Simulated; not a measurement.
## Pt: geometry relaxation

Pt (Immm, 2 atoms in the cell), computed with DFT LDA, scalar-relativistic, plane waves, PAW, no spin polarisation.

The structure derives from a Materials Project entry. It belongs to a series of runs on one base structure; here: film's bulk on the substrate's plane, third vector and atoms relaxed. Figures and captions count atoms from 1; the log counts them from 0 in places.

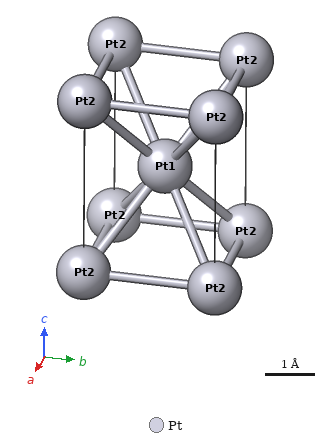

Fig. 1: The structure as given in the input (ball-and-stick view of the reduced cell, seen at an oblique angle; atoms are numbered from 1 in the order of the input).

Input file
```yaml
crystal:
  lattice:
    - [3.9621891213, 0.0, 0.0]
    - [0.0, 5.603381592, 0.0]
    - [-1.9810945606, 1.400845398, 1.3481647059]
  atoms:
    - { symbol: Pt, position: [0.0, 0.5, 0.0] }
    - { symbol: Pt, position: [0.0, 0.0, 0.0] }
basis:
  ecutwfc: 420
kpoints:
  mp_grid: { grid: [9, 6, 25] }
hamiltonian:
  xc: lda
scf:
  occupations: { method: gaussian, width: 0.1 }
output:
  forces: true
  stress: true
  eigenvalues: true
relax:
  adjacent_minimum: "off"
  f_tol: 0.01
  max_steps: 50
  cell: { fix: [a, b, gamma], stress_tol: 0.1 }
```

Machine: 4 threads of Intel Xeon (Sapphire Rapids), 176 GiB of memory available, shared host.

Launched with:
```bash
dft run input.yaml --threads 4 --pin off --max-ram 8192MiB --backend cpu --events-out ev --progress --plain --runs-dir out
```

Log
```
Warning: crystal.symmetry: narrowed to the stabiliser of the k-point mesh — unitary ops 8 → 4; excluded 4 operations that carry a point of the 9×6×25 mesh (shift [0, 0, 0]) off the mesh (the run samples exactly the mesh kpoints.mp_grid names, as under crystal.symmetry.detect: false, and its converged state has the mesh's symmetry, not the crystal's; ε∞, the Born charges and the force constants of a linear response (`dielectric:` by the response, `phonons.method: dfpt`) are averaged over those of the crystal's operations that the state keeps within a tolerance, where `mesh_tensors`, `unaveraged_element` or `gamma_mean_max_change_ev_ang2` stands beside them; a row that `dielectric.field_direction` solves alone is averaged likewise, with nothing beside; a Γ-centred mesh of equal divisions is mapped onto itself by every operation and keeps the whole group, as does a half-shifted one under kpoints.further_shifts: images)
basis.fft_grid_basis auto: the FFT boxes are laid along the combinations [[1, 0, 1], [-1, 1, -2], [0, 0, 1]] of the cell's own vectors, 2.776, 3.888 and 2.776 Å long. The dense box has 20×30×20 points. Along the cell's own vectors, as sized, it would have 27×40×20, 1.80 times as many. basis.fft_grid_basis: typed keeps the cell's own vectors: state it where this run's energies or levels are differenced outside the engine with another run's, or held beside a run that keeps those vectors.
Engine: dft, x86_64-unknown-linux-gnu
Pseudopotentials: kind: paw
Pseudopotential: Pt, paw, valence charge 18, recommended cutoff 420 eV (normal), Pt.paw
Functional definition: SPW92
  exchange = slater_x
  correlation = pw_c
Crystal: 2 atoms, lattice volume = 29.931 Å³
Basis set: ecut = 420 eV, 591 PW (Γ), FFT grids on a1+a3, −a1+a2−2a3, a3
Bands: 22, of which v1, the nominal top of the filled ones, is band 18 counted from 1 (17 counted from 0)
Symmetry: 4 space group operations
k-points: 676 of 1350
Non-local potential: Pt, projectors of the file, l = 0: 3, l = 1: 2, l = 2: 2, l = 3: 1
PAW form: soft (Blöchl's): semilocal exchange-correlation on the pseudo side does not see the compensation charge
PAW frozen core: Pt, regenerated for the run's functional, and the local potential with it (the file was generated under x = pbe(κ = 0.804, μ = 0.2195149727645171), c = pbe(β = 0.06672455060314922))
PAW one-centre angular grid: Pt, 590 points (default); XC on 64 Gauss nodes
Initial density: superposition of atomic densities (neutral atoms: chi_scale 0, normalization atom), corrected by the library's trained network
Initial wavefunctions: pseudopotential atomic-orbital guess
Functional: x = slater, c = lda
SCF iter   1: F=—  HF=-24489.965000 eV  |F-HF|=—  |Δ(HF+E_count)|=         —  Δρ=6.84e-3  dr2=5.56e-3  ethr=1.77e-3  ⟨swp⟩=5.0  Hψ=59027  notcnv=0
preconditioner: auto → Kerker (q_TF=auto, 2.814 Å⁻¹)  [metal: Δε(μ)=0.003 eV  Ē_g=9.419 eV  σ=0.100 eV  W_gap=0.02  n_scr=10 (ndim 8)  ℏωp=30.4 eV  f_vac=0.000  D(μ)=3.53/eV (n_scr^D=46)]
SCF iter   2: F=—  HF=-24489.965227 eV  |F-HF|=—  |Δ(HF+E_count)|=   2.27e-4  Δρ=3.58e-3  dr2=1.37e-3  ethr=1.54e-5  ⟨swp⟩=2.1  Hψ=25070  notcnv=0
SCF iter   3: F=—  HF=-24489.964896 eV  |F-HF|=—  |Δ(HF+E_count)|=   3.31e-4  Δρ=2.40e-4  dr2=4.86e-6  ethr=3.80e-6  ⟨swp⟩=2.0  Hψ=20658  notcnv=0
SCF iter   4: F=—  HF=-24489.964895 eV  |F-HF|=—  |Δ(HF+E_count)|=   1.14e-6  Δρ=3.89e-5  dr2=2.22e-7  ethr=1.35e-8  ⟨swp⟩=2.2  Hψ=25128  notcnv=0
iter 5 did not close the SCF: its close was put off for the readings that it lacked (scf_convergence_deferred on its scf_iter line)
SCF iter   5: F=-24489.964895 eV  HF=-24489.964895 eV  |F-HF|=7.12e-9  |Δ(HF+E_count)|=   9.06e-9  Δρ=9.27e-6  dr2=2.00e-8  ethr=6.17e-10  ⟨swp⟩=1.2  Hψ=15467  notcnv=0
SCF iter   6: F=-24489.964895 eV  HF=-24489.964895 eV  |F-HF|=8.73e-11  |Δ(HF+E_count)|=   4.22e-9  Δρ=2.60e-6  dr2=1.03e-9  ethr=5.54e-11  ⟨swp⟩=1.8  Hψ=43886  notcnv=0
SCF 1 converged in 6 iterations: F = -24489.964895 eV  dr2 = 1.03e-9
  greatest PAW one-centre occupation: 1.000 electrons in one spin orbital (limit 2), on the Pt atom at site 1 (counted from 0), in its partial waves of l = 0
relax step   1: F+E_penalty+E_count = -24489.96489478 eV  Δ(F+E_penalty+E_count) = +0.000e0 eV  max|allowed force component| = 0.000e0 eV/Å  Δτ_max = 0.0000 Å  P = -3.674 GPa  Ω = 29.931 Å³  fix = [a, b, gamma]  reactions: a -6.028, b -6.505 GPa; gamma -0.067 GPa/rad  (6 SCF iters, dr2 threshold 1.00e-7 eV, accepted)
Crystal: 2 atoms, lattice volume = 30.105 Å³
Basis set: ecut = 420 eV, 593 PW (Γ), FFT grids on a1+a3, −a1+a2−2a3, a3
Initial density: handed on by an earlier stage of this run
Initial wavefunctions: those handed on with the density
iter 1 solved again at ethr=6.48e-7 eV; its pass at ethr=3.10e-3 eV (dr2=2.33e-4 eV) is discarded
SCF iter   1: F=—  HF=-24489.964988 eV  |F-HF|=—  |Δ(HF+E_count)|=         —  Δρ=1.29e-3  dr2=1.46e-4  ethr=6.48e-7  ⟨swp⟩=2.3  Hψ=79306  notcnv=0
preconditioner: auto → Kerker (q_TF=auto, 2.811 Å⁻¹)  [metal: Δε(μ)=0.002 eV  Ē_g=9.368 eV  σ=0.100 eV  W_gap=0.01  n_scr=14 (ndim 8)  ℏωp=30.3 eV  f_vac=0.000  D(μ)=3.65/eV (n_scr^D=48)]
SCF iter   2: F=—  HF=-24489.964951 eV  |F-HF|=—  |Δ(HF+E_count)|=   3.78e-5  Δρ=5.82e-4  dr2=2.98e-5  ethr=4.05e-7  ⟨swp⟩=1.0  Hψ=14872  notcnv=0
SCF iter   3: F=—  HF=-24489.964941 eV  |F-HF|=—  |Δ(HF+E_count)|=   9.36e-6  Δρ=7.55e-5  dr2=6.19e-7  ethr=8.29e-8  ⟨swp⟩=1.7  Hψ=21348  notcnv=0
iter 4 did not close the SCF: its close was put off for the readings that it lacked (scf_convergence_deferred on its scf_iter line)
SCF iter   4: F=-24489.964941 eV  HF=-24489.964941 eV  |F-HF|=3.25e-9  |Δ(HF+E_count)|=   9.54e-8  Δρ=8.26e-6  dr2=1.27e-8  ethr=1.72e-9  ⟨swp⟩=2.4  Hψ=23611  notcnv=0
iter 5 did not close the SCF: its close was put off for the readings that it lacked (scf_convergence_deferred on its scf_iter line)
SCF iter   5: F=-24489.964941 eV  HF=-24489.964941 eV  |F-HF|=8.73e-11  |Δ(HF+E_count)|=   1.52e-9  Δρ=1.81e-6  dr2=4.31e-10  ethr=3.54e-11  ⟨swp⟩=2.3  Hψ=22561  notcnv=0
SCF iter   6: F=-24489.964941 eV  HF=-24489.964941 eV  |F-HF|=3.64e-12  |Δ(HF+E_count)|=  4.00e-11  Δρ=3.26e-7  dr2=2.34e-11  ethr=1.20e-12  ⟨swp⟩=1.0  Hψ=33889  notcnv=0
SCF 2 converged in 6 iterations: F = -24489.964941 eV  dr2 = 2.34e-11
relax step   2: F+E_penalty+E_count = -24489.96494111 eV  Δ(F+E_penalty+E_count) = -4.633e-5 eV  max|allowed force component| = 2.524e-29 eV/Å  Δτ_max = 0.0000 Å  P = -5.428 GPa  Ω = 30.105 Å³  energy of the carried Pulay correction = -5.292e-5 eV  fix = [a, b, gamma]  reactions: a -7.255, b -7.706 GPa; gamma -0.073 GPa/rad  (6 SCF iters, dr2 threshold 2.00e-7 eV, accepted)
Crystal: 2 atoms, lattice volume = 30.025 Å³
iter 1 solved again at ethr=2.23e-7 eV; its pass at ethr=3.10e-3 eV (dr2=8.02e-5 eV) is discarded
SCF iter   1: F=—  HF=-24489.965319 eV  |F-HF|=—  |Δ(HF+E_count)|=         —  Δρ=5.91e-4  dr2=3.06e-5  ethr=2.23e-7  ⟨swp⟩=2.3  Hψ=72491  notcnv=0
preconditioner: auto → Kerker (q_TF=auto, 2.812 Å⁻¹)  [metal: Δε(μ)=0.001 eV  Ē_g=9.394 eV  σ=0.100 eV  W_gap=0.00  n_scr=12 (ndim 8)  ℏωp=30.3 eV  f_vac=0.000  D(μ)=3.59/eV (n_scr^D=48)]
SCF iter   2: F=—  HF=-24489.965311 eV  |F-HF|=—  |Δ(HF+E_count)|=   8.10e-6  Δρ=2.67e-4  dr2=6.27e-6  ethr=8.50e-8  ⟨swp⟩=1.0  Hψ=14872  notcnv=0
iter 3 did not close the SCF: its close was put off for the readings that it lacked (scf_convergence_deferred on its scf_iter line)
SCF iter   3: F=-24489.965309 eV  HF=-24489.965309 eV  |F-HF|=2.60e-8  |Δ(HF+E_count)|=   2.06e-6  Δρ=3.41e-5  dr2=1.29e-7  ethr=1.74e-8  ⟨swp⟩=1.6  Hψ=18098  notcnv=0
iter 4 did not close the SCF: its close was put off for the readings that it lacked (scf_convergence_deferred on its scf_iter line)
SCF iter   4: F=-24489.965309 eV  HF=-24489.965309 eV  |F-HF|=1.27e-9  |Δ(HF+E_count)|=   2.95e-8  Δρ=4.31e-6  dr2=3.71e-9  ethr=3.57e-10  ⟨swp⟩=2.6  Hψ=25480  notcnv=0
iter 5 did not close the SCF: its close was put off for the readings that it lacked (scf_convergence_deferred on its scf_iter line)
SCF iter   5: F=-24489.965309 eV  HF=-24489.965309 eV  |F-HF|=1.09e-11  |Δ(HF+E_count)|=  7.46e-10  Δρ=9.21e-7  dr2=1.04e-10  ethr=1.03e-11  ⟨swp⟩=2.4  Hψ=22324  notcnv=0
SCF iter   6: F=-24489.965309 eV  HF=-24489.965309 eV  |F-HF|=1.09e-11  |Δ(HF+E_count)|=  1.46e-11  Δρ=1.74e-7  dr2=7.98e-12  ethr=1.00e-12  ⟨swp⟩=1.0  Hψ=32448  notcnv=0
SCF 3 converged in 6 iterations: F = -24489.965309 eV  dr2 = 7.98e-12
relax step   3: F+E_penalty+E_count = -24489.96530919 eV  Δ(F+E_penalty+E_count) = -3.681e-4 eV  max|allowed force component| = 2.524e-29 eV/Å  Δτ_max = 0.0000 Å  P = -4.626 GPa  Ω = 30.025 Å³  energy of the carried Pulay correction = -2.841e-5 eV  fix = [a, b, gamma]  reactions: a -6.687, b -7.151 GPa; gamma -0.072 GPa/rad  (6 SCF iters, dr2 threshold 2.00e-7 eV, accepted)
Initial wavefunctions: pseudopotential atomic-orbital guess (no wavefunctions were taken with the density)
iter 1 solved again at ethr=8.13e-9 eV; its pass at ethr=3.10e-3 eV (dr2=2.93e-6 eV) is discarded
SCF iter   1: F=—  HF=-24489.965339 eV  |F-HF|=—  |Δ(HF+E_count)|=         —  Δρ=3.28e-5  dr2=8.55e-9  ethr=8.13e-9  ⟨swp⟩=4.0  Hψ=106061  notcnv=0
preconditioner: auto → Kerker (q_TF=auto, 2.812 Å⁻¹)  [metal: Δε(μ)=0.001 eV  Ē_g=9.396 eV  σ=0.100 eV  W_gap=0.00  n_scr=12 (ndim 8)  ℏωp=30.3 eV  f_vac=0.000  D(μ)=3.59/eV (n_scr^D=48)]
SCF iter   2: F=—  HF=-24489.965339 eV  |F-HF|=—  |Δ(HF+E_count)|=   8.19e-8  Δρ=1.67e-5  dr2=2.18e-9  ethr=2.37e-11  ⟨swp⟩=2.0  Hψ=20046  notcnv=0
iter 3 did not close the SCF: its close was put off for the readings that it lacked (scf_convergence_deferred on its scf_iter line)
SCF iter   3: F=-24489.965339 eV  HF=-24489.965339 eV  |F-HF|=3.64e-12  |Δ(HF+E_count)|=   3.00e-8  Δρ=2.73e-7  dr2=5.76e-12  ethr=6.05e-12  ⟨swp⟩=1.0  Hψ=14872  notcnv=0
iter 4 did not close the SCF: its close was put off for the readings that it lacked (scf_convergence_deferred on its scf_iter line)
SCF iter   4: F=-24489.965339 eV  HF=-24489.965339 eV  |F-HF|=3.64e-12  |Δ(HF+E_count)|=  7.28e-12  Δρ=3.99e-8  dr2=1.58e-13  ethr=1.00e-12  ⟨swp⟩=1.0  Hψ=14872  notcnv=0
iter 5 did not close the SCF: its close was put off for the readings that it lacked (scf_convergence_deferred on its scf_iter line)
SCF iter   5: F=-24489.965339 eV  HF=-24489.965339 eV  |F-HF|=0.00e0  |Δ(HF+E_count)|=  1.82e-11  Δρ=1.00e-8  dr2=2.24e-14  ethr=1.00e-12  ⟨swp⟩=1.0  Hψ=14872  notcnv=0
iter 6 did not close the SCF: its close was put off for the readings that it lacked (scf_convergence_deferred on its scf_iter line)
SCF iter   6: F=-24489.965339 eV  HF=-24489.965339 eV  |F-HF|=7.28e-12  |Δ(HF+E_count)|=  1.46e-11  Δρ=2.31e-9  dr2=1.57e-15  ethr=1.00e-12  ⟨swp⟩=1.0  Hψ=14872  notcnv=0
SCF iter   7: F=-24489.965339 eV  HF=-24489.965339 eV  |F-HF|=0.00e0  |Δ(HF+E_count)|=    0.00e0  Δρ=6.26e-10  dr2=7.88e-17  ethr=1.00e-12  ⟨swp⟩=1.0  Hψ=32451  notcnv=0
SCF 4 converged in 7 iterations: F = -24489.965339 eV  dr2 = 7.88e-17
relax step   4: F+E_penalty+E_count = -24489.96533874 eV  Δ(F+E_penalty+E_count) = -2.955e-5 eV  max|allowed force component| = 2.524e-29 eV/Å  Δτ_max = 0.0000 Å  P = -4.627 GPa  Ω = 30.025 Å³  fix = [a, b, gamma]  reactions: a -6.688, b -7.151 GPa; gamma -0.072 GPa/rad  stress off target by 6.84e-2 GPa on what of the cell is left free  SCF on the basis re-selected at this cell (its energy is not comparable with the rows above)  (7 SCF iters)
```

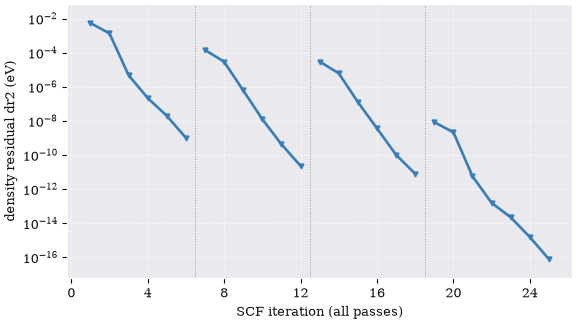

Fig. 2: Convergence of the self-consistent field: density residual dr2 against the SCF iteration. The dotted lines part the SCF passes of the relaxation: geometry steps, rejected trials and re-solves on a re-selected basis. The passes take 6, 6, 6 and 7 iterations.

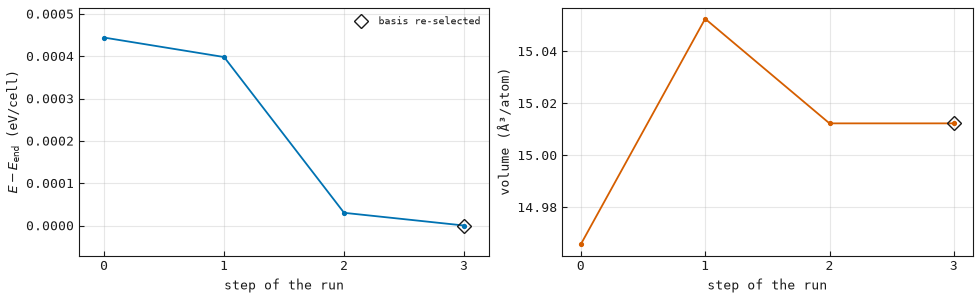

Fig. 3: Progress of the relaxation, step by step (the first geometry is step 0 here and step 1 in the log). After 2 geometry steps the energy has fallen by 0.4 meV per cell of the calculation. All forces vanish by symmetry, so only the cell relaxes. The pressure goes from −3.67 to −4.63 GPa. No atom moves by more than 0.005 Å relative to the cell. A last SCF at the same geometry on a re-selected plane-wave basis shifts the energy by next to nothing (0.0 meV per cell of the calculation).

```
basis re-selected at this cell: Δ(F+E_penalty+E_count) = -2.955e-5 eV, ΔP = -0.001 GPa vs the last step (what re-selecting the basis moved, of the pressure what is left beyond the Pulay correction that the steps carried, after the strain that the cell walked since its last selection, with what the two solves' SCF thresholds leave and, on support functions, any second-order correction that the steps lacked; it is no measure of the basis error at this ecutwfc). This SCF's stress stands 6.84e-2 GPa from its target on what of the cell is left free (relax.cell.stress_tol is 1.00e-1 GPa) and its largest allowed force component is 2.52e-29 eV/Å (relax.f_tol is 1.00e-2 eV/Å): within both
SCF converged after 7 iterations
Free energy (F): -24489.965339 eV
Harris-Foulkes:  -24489.965339 eV  (|F-HF|=0.00e0)
Internal energy: -24489.947374 eV  (E = F + TS)
E sigma→0 (E₀):  -24489.956356 eV
Entropy (-TS):   -0.017965 eV (-8.983 meV/atom)
Fermi energy:    23.173332 eV
--- Per-component energies (eV) ---
  E_band       = -266.532097
  E_kinetic    = 1277.320763
  E_local      = -2925.619247  (includes V_loc(G=0)·N_el)
  E_nonlocal   = 413.732704
  E_hartree    = 1081.852236
  E_xc         = -521.234850
  E_vxc        = -606.075737  (∫ρ·V_xc dr)
  E_paw        = -18355.238579  (= ΣΔE_a)
  E_vpaw       = -589.595396  (= ΣTr[D̂ρ^β])
  E_aug_tail   = 0.000344  (compensation charges beyond the density's cutoff)
  E_ewald      = -5461.688484
  E_core_change = 0.927739  (= ΣΔE_core)
  E_smearing   = -0.017965  (= −TS)
  E_closure    = -0.000000  (closes the sum)
  Σ components = -24489.965339   (vs F -24489.965339, Δ=0.00e0)
--- Forces (eV/Å), atoms counted from 1 ---
  atom   1  Pt     0.00000000    -0.00000000     0.00000000
  atom   2  Pt     0.00000000     0.00000000     0.00000000
  max |Σ_I F_I| component: 5.05e-29 eV/Å
--- Stress (GPa, compression-positive) ---
       -6.688088       0.071648       0.035974
        0.071648      -7.151451       0.015344
        0.035974       0.015344      -0.040944
  P = ⅓ Tr σ = -4.6268 GPa (-46.268 kbar)
--- Band table (eV; the first three rows and the last of 676) ---
  k-point 0: bands = ["-75.4701", "-75.4232", "-29.8305", "-29.5365", "-29.5288", "-29.3647", "-29.3534", "-29.3348", "12.8288", "16.0320", "16.4760", "19.1470", "19.1853", "19.6276", "21.4358", "21.6743", "23.1662", "23.5859", "23.7972", "25.0361", "32.2026", "34.3575"]
  k-point 1: bands = ["-75.4685", "-75.4242", "-29.8135", "-29.5361", "-29.5307", "-29.3881", "-29.3586", "-29.3359", "13.0132", "16.1342", "16.5700", "19.2515", "19.2695", "19.5140", "21.4320", "21.5662", "22.9609", "23.0683", "23.4764", "25.2304", "32.4857", "34.4983"]
  k-point 2: bands = ["-75.4638", "-75.4269", "-29.7687", "-29.5363", "-29.5327", "-29.4527", "-29.3743", "-29.3396", "13.5447", "16.4287", "16.8410", "19.2177", "19.4474", "19.5882", "21.2826", "21.4299", "21.4663", "22.7813", "23.1747", "25.2759", "32.9884", "34.8594"]
  k-point 675: bands = ["-75.4403", "-75.4331", "-29.8558", "-29.7742", "-29.4486", "-29.4352", "-29.4096", "-29.4068", "15.7650", "15.9566", "19.0574", "19.0898", "19.5346", "19.6079", "21.2668", "21.3577", "22.8361", "23.2551", "23.5346", "24.0049", "29.9518", "29.9711"]
--- Relaxed structure (3 steps of the walk, 3 accepted, 1 SCFs on fresh bases) ---
  F+E_penalty+E_count = -24489.96533874 eV   max|allowed force component| = 2.524e-29 eV/Å   (the final SCF, on the basis selected at the relaxed cell)
  cell:  # Å, volume = 30.0245 Å³
    - [3.9621886247302833, -3.9229341206914803e-7, 0.0019836848954123618]
    - [-5.547866226776307e-7, 5.603381153714929, 0.0022162483173902223]
    - [-1.9804194872778473, 1.4013787103984454, 1.3519185458417469]
  atoms:
    - { symbol: Pt, position: [1.0842021724855044e-19, 0.5000000000000002, 1.0842021724855044e-19] }
    - { symbol: Pt, position: [0.0, 0.0, 0.0] }
```

Trajectory as extended XYZ (Å, eV, eV/Å), 4 frames, from step=1 to step=4
```
2
Lattice="3.9622 0.0000 0.0000 0.0000 5.6034 0.0000 -1.9811 1.4008 1.3482" Properties=species:S:1:pos:R:3:forces:R:3 step=1 energy=-24489.96490 pressure_GPa=-3.67
Pt    0.0000    2.8017    0.0000    0.0000   0.0000   0.0000
Pt    0.0000    0.0000    0.0000    0.0000   0.0000   0.0000
2
Lattice="3.9622 0.0000 0.0023 -0.0000 5.6034 0.0024 -1.9803 1.4014 1.3554" Properties=species:S:1:pos:R:3:forces:R:3 step=2 energy=-24489.96494 pressure_GPa=-5.43
Pt    0.0000    2.8017    0.0012    0.0000   0.0000   0.0000
Pt    0.0000    0.0000    0.0000    0.0000   0.0000   0.0000
2
Lattice="3.9622 0.0000 0.0020 -0.0000 5.6034 0.0022 -1.9804 1.4014 1.3519" Properties=species:S:1:pos:R:3:forces:R:3 step=3 energy=-24489.96531 pressure_GPa=-4.63
Pt    0.0000    2.8017    0.0011    0.0000   0.0000   0.0000
Pt    0.0000    0.0000    0.0000    0.0000   0.0000   0.0000
2
Lattice="3.9622 0.0000 0.0020 -0.0000 5.6034 0.0022 -1.9804 1.4014 1.3519" Properties=species:S:1:pos:R:3:forces:R:3 step=4 energy=-24489.96534 pressure_GPa=-4.63
Pt    0.0000    2.8017    0.0011    0.0000   0.0000   0.0000
Pt    0.0000    0.0000    0.0000    0.0000   0.0000   0.0000
```

Summary

| quantity | value |
| --- | --- |
| outcome | converged |
| space group (tolerance 0.01 Å) | Immm (71) |
| electrons treated | 36 |
| free energy | −24489.9653 eV |
| Fermi energy | 23.173 eV |
| gap on the k-point mesh | none (metallic) |
| pressure | −4.63 GPa |
| final volume | 30.02 Å³ |
| largest force (length of the vector) at the end | under 0.001 eV/Å |
| final cell | a = 3.962 Å, b = 5.603 Å, c = 2.777 Å, α = 59.68°, β = 135.46°, γ = 90.00° |
| wall time | 26 s (CPU time 95 s) |
| peak memory | 0.69 GiB |

Remarks

The program warns: the k-point mesh lowers the symmetry that the run can use. Spin–orbit coupling is left out, which matters for Pt.
